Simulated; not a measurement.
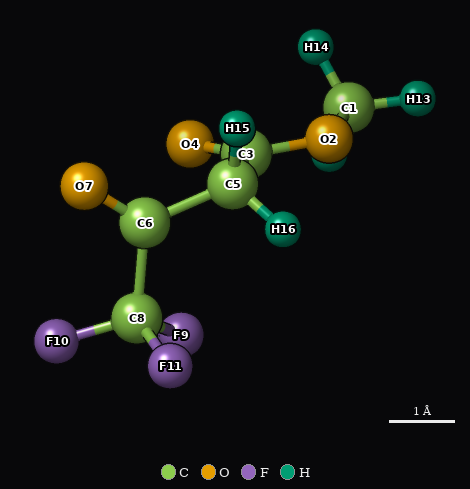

*The structure as given in the input (ball-and-stick view, seen at a tilt; atoms are numbered from 1 in the order of the input).*

Bond lengths as drawn: C–C 1.51 to 1.55 Å, C–F 1.32 to 1.34 Å, C–H 1.09 Å and C–O 1.19 to 1.43 Å.

**C5H5F3O3: single-point calculation**

- system: C5H5F3O3, SMILES COC(=O)CC(=O)C(F)(F)F
- method: RHF-CCSD(T), frozen core/def2-TZVPP

The geometry comes from this level: PBE0-D4/def2-TZVP.

Log
```
Functional definition: HF
  name "HF"
  cite "Fock, Z. Phys. 61, 126 (1930) doi:10.1007/BF01340294"
  parent pbe
  exchange = exact_x
  correlation = 0
2621 factors; integrals over basis functions are off by at most 1.1e-3 eV
mean field evaluation 1: about -19459.4424 eV, gradient 6.8e1 eV
mean field evaluation 2: about -19459.9855 eV, gradient 6.8e1 eV
mean field evaluation 4: about -19468.7822 eV, gradient 7.3e0 eV
mean field evaluation 8: about -19468.9745 eV, gradient 7.8e-1 eV
mean field evaluation 16: about -19468.9787 eV, gradient 1.8e-6 eV
mean field -19468.97866192 eV, -715.4717692779 hartree, gradient 1.8e-6 eV, S^2 0.000000; 0 other end points of the search recorded, 0 dependent functions left out
11 core orbitals not correlated: weight in the atoms' cores, before any rotation towards them, 1.000 or more for the frozen orbitals, at most 0.000 for the correlated occupied ones
reference -19468.97866192 eV, -715.4717692779 hartree; 32, 32 occupied and 368, 368 virtual orbitals, 2621 factors
second order -60.52780693 eV of doubles, -0.00000000 eV of singles
cycle   1  -59.43554524 eV  change     1.1e0 eV  update   1.8e-1
cycle   2  -60.86205156 eV  change    -1.4e0 eV  update   5.5e-2
cycle   3  -61.20712471 eV  change   -3.5e-1 eV  update   2.6e-2
cycle   4  -61.16473939 eV  change    4.2e-2 eV  update   6.5e-3
cycle   5  -61.15873819 eV  change    6.0e-3 eV  update   2.8e-3
cycle   6  -61.16199532 eV  change   -3.3e-3 eV  update   9.1e-4
cycle   7  -61.16164789 eV  change    3.5e-4 eV  update   3.4e-4
cycle   8  -61.16126455 eV  change    3.8e-4 eV  update   1.3e-4
cycle   9  -61.16131758 eV  change   -5.3e-5 eV  update   4.9e-5
cycle  10  -61.16136841 eV  change   -5.1e-5 eV  update   2.1e-5
```

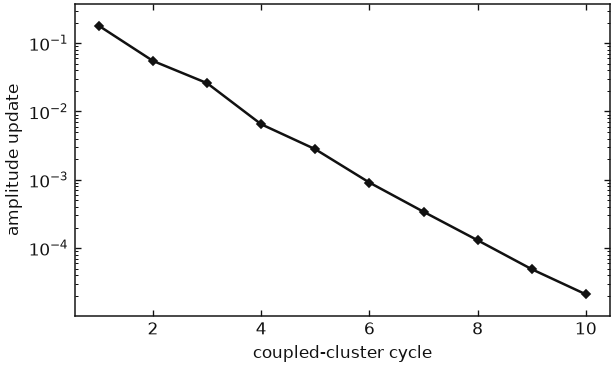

*Convergence of the coupled-cluster equations: amplitude update against the coupled-cluster cycle.*

The residual falls at every step.

```
perturbative correction -2.41548486 eV, -0.0887674312 hartree
Total energy: -19532.55551519 eV, -717.8081755416 hartree
```

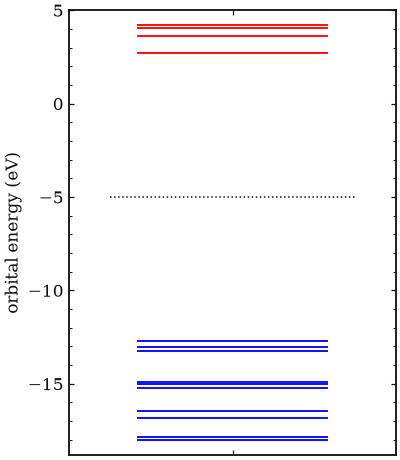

*Orbital energies near the frontier; the dotted line parts filled from empty levels, and levels within 0.02 eV of each other stand side by side.*

Highest filled −12.70 eV, lowest empty 2.73 eV, 15.43 eV apart.

The run was set up as follows.

The input
```yaml
crystal:
  periodic: [false, false, false]
  atoms:
    - {symbol: C, position_ang: [-1.656529, -0.920724, 2.269778]}
    - {symbol: O, position_ang: [-1.546209, -0.323808, 0.976677]}
    - {symbol: C, position_ang: [-0.345078, 0.167933, 0.681578]}
    - {symbol: O, position_ang: [0.607691, 0.127964, 1.407603]}
    - {symbol: C, position_ang: [-0.355564, 0.812433, -0.687083]}
    - {symbol: C, position_ang: [1.049088, 1.046493, -1.174774]}
    - {symbol: O, position_ang: [1.624142, 2.088861, -1.111931]}
    - {symbol: C, position_ang: [1.729865, -0.167939, -1.853109]}
    - {symbol: F, position_ang: [1.449403, -1.306138, -1.212977]}
    - {symbol: F, position_ang: [3.037844, -0.028761, -1.923251]}
    - {symbol: F, position_ang: [1.242487, -0.277031, -3.099328]}
    - {symbol: H, position_ang: [-0.964274, -1.758038, 2.360901]}
    - {symbol: H, position_ang: [-2.685209, -1.263232, 2.348873]}
    - {symbol: H, position_ang: [-1.434126, -0.188872, 3.046817]}
    - {symbol: H, position_ang: [-0.853636, 1.780815, -0.605675]}
    - {symbol: H, position_ang: [-0.922796, 0.187244, -1.379799]}
basis:
  gaussian: {orbitals: def2-TZVPP}
correlation: {method: ccsd_t}
output: {orbitals: {seedname: orbitals}}
```

Command:
```bash
dft run in.yaml --threads 4 --pin off --events-out ev --progress --plain --max-ram 66560MiB --backend cuda --devices 0, --max-vram 37GiB
```

Results in brief

| quantity | value |
| --- | --- |
| outcome | converged |
| total energy | −19532.5555 eV |
| mean-field energy | −19468.9787 eV |
| CCSD correlation | −61.1614 eV |
| (T) correction | −2.4155 eV |
| T1 diagnostic | 0.014 |
| SCF solution under orbital rotations | stable |
| HOMO | −12.70 eV |
| LUMO | 2.73 eV |
| hardware | 4 CPU threads and a GPU, shared host |
| wall time | 29 s (CPU time 27 s) |
| peak memory | 0.9 GiB |

Hardware: one NVIDIA H100 GPU, with 4 threads of AMD EPYC 7R13. The machine and GPU were shared, and the program was a development build.
